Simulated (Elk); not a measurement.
# Dielectric function of AlN

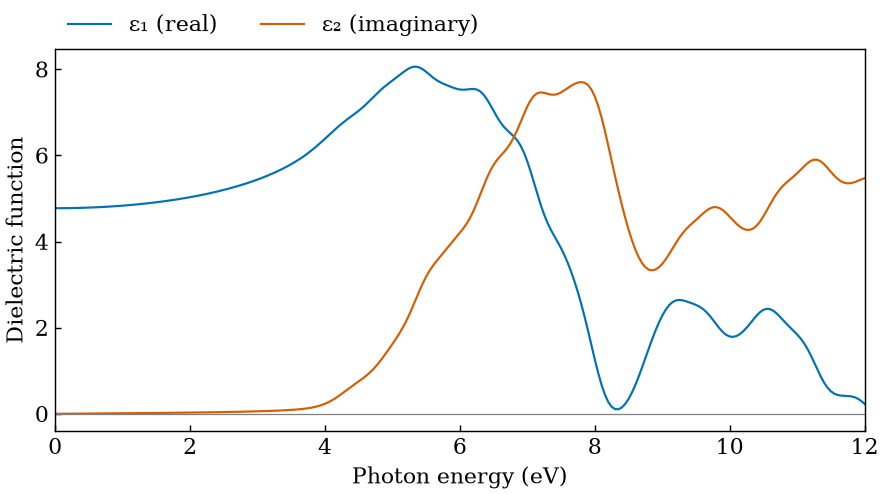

AlN, cubic, space group F4̄3m (No. 216); a = 4.368 Å. The run used PBEsol in Elk, for independent particles, on a mesh of 18 × 18 × 18 k-points, with Lorentzian lines of 0.20 eV full width, widened afterwards by a Gaussian of 0.42 eV to dampen the ripples of the k-mesh.

With the ions held still, the dielectric constant at zero frequency is 4.77; its root, 2.18, is the refractive index between the lattice vibrations and the gap. ε₂ is largest at 7.8 eV, where it reaches 7.70, with further clear peaks at 9.8 and 11.3 eV. The smallest vertical gap on the mesh is 4.14 eV.

Weak waves in the curves can still stem from the k-mesh. Excitons are missing, so measured absorption is stronger near its onset. Local fields are left out too. The smallest gap of all, 3.21 eV on the mesh, is indirect; the weak absorption that sets in there needs phonons and is missing here. PBEsol as a rule gives too small gaps, so direct absorption probably starts at a higher energy in the real crystal. This is not the usual form of AlN, which has the space group P6₃mc.

Unless a measurement is named, the values are calculated.

Wall times in the study that this comes from, which may hold more runs than are used here (Elk, PBEsol, LAPW, AlN, 2 atoms, k-mesh 18×18×18), all on 4 threads of Arm Neoverse V1, shared host:

| run | wall time |
| --- | --- |
| SCF | 30 s |
| independent-particle spectrum | 4 s |

Each time is that of one step. Some steps read the files of earlier runs, which need not all be listed here.
